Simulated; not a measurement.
Ta12AsH3 (slab)

Input file:

```
crystal:
  lattice:
    - [5.9136804088, 0.0, 0.0]
    - [-2.9568402044, 5.1213974639, 0.0]
    - [0.0, 0.0, 24.2398998345]
  atoms:
    - { symbol: Ta, position: [0.3333333333, 0.1666666667, 0.3300343671] }
    - { symbol: Ta, position: [0.3333333333, 0.6666666667, 0.3300343671] }
    - { symbol: Ta, position: [0.8333333333, 0.1666666667, 0.3300343671] }
    - { symbol: Ta, position: [0.8333333333, 0.6666666667, 0.3300343671] }
    - { symbol: Ta, position: [0.6666666667, 0.3333333333, 0.4305901654] }
    - { symbol: Ta, position: [0.6666666667, 0.8333333333, 0.4305901654] }
    - { symbol: Ta, position: [0.1666666667, 0.3333333333, 0.4305901654] }
    - { symbol: Ta, position: [0.1666666667, 0.8333333333, 0.4305901654] }
    - { symbol: Ta, position: [0.0, 0.5, 0.531137937] }
    - { symbol: Ta, position: [0.0, 0.0, 0.531137937] }
    - { symbol: Ta, position: [0.5, 0.5, 0.531137937] }
    - { symbol: Ta, position: [0.5, 0.0, 0.531137937] }
    - { symbol: As, position: [0.0930852937, 0.6457725539, 0.6915717682] }
    - { symbol: H, position: [0.0, 0.5, 0.6350987626] }
    - { symbol: H, position: [-0.1386480433, 0.7019585368, 0.6933250758] }
    - { symbol: H, position: [0.2761002044, 0.9122572653, 0.6625039913] }
basis:
  ecutwfc: 420
kpoints:
  mp_grid: { grid: [4, 4, 1] }
hamiltonian:
  xc: pbe
  dispersion: d3bj
scf:
  occupations: { method: gaussian, width: 0.1 }
output:
  forces: true
  eigenvalues: true
  write_density: true
  write_potential: true
  elf: true
  volumetric_format: npy
relax:
  adjacent_minimum: "off"
  f_tol: 0.04
  max_steps: 100
  constraints: [{ sites: [0, 1, 2, 3] }]
efield:
  axis: 3
  dipole_correction: true
  ramp_width: 0.04
```

Command:

```sh
dft run input.yaml --threads 4 --pin off --max-ram 10240MiB --backend cpu --events-out ev --progress --plain --runs-dir out
```

The fields are those of the run's last geometry, not of the input's.

These are results of DFT PBE+D3(BJ), scalar-relativistic, plane waves, PAW, not measurements.

What can the converged valence pseudo-density and electron localisation function tell about the bonding?

Ta–H (2.03 Å): ρ is about 0.62 e/Å³ halfway; the ELF climbs to about 1 towards the hydrogen.

Metal or insulator at this level of theory?

It is gapless in this calculation (a metal or semimetal).

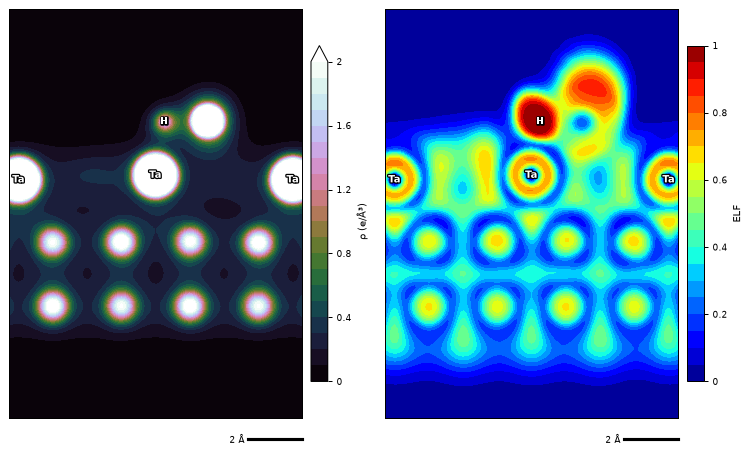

Computed valence pseudo-density and electron localisation function on the (110) plane of the calculation cell, a cut from vacuum to vacuum, in this order. Atoms just off the plane (Ta, 0.7 Å away and As, 0.3 Å away) can leave unmarked features too.

Core electrons are frozen (PAW), and the valence fields are smoothed inside the atomic spheres.

Run time: the PBE+D3(BJ) relaxation behind this (16 atoms in its input) took 13 min of wall time on 4 threads of Arm Neoverse V1, with a peak memory of 2 GiB. The host was shared, so the time is rough. The program was a development build.
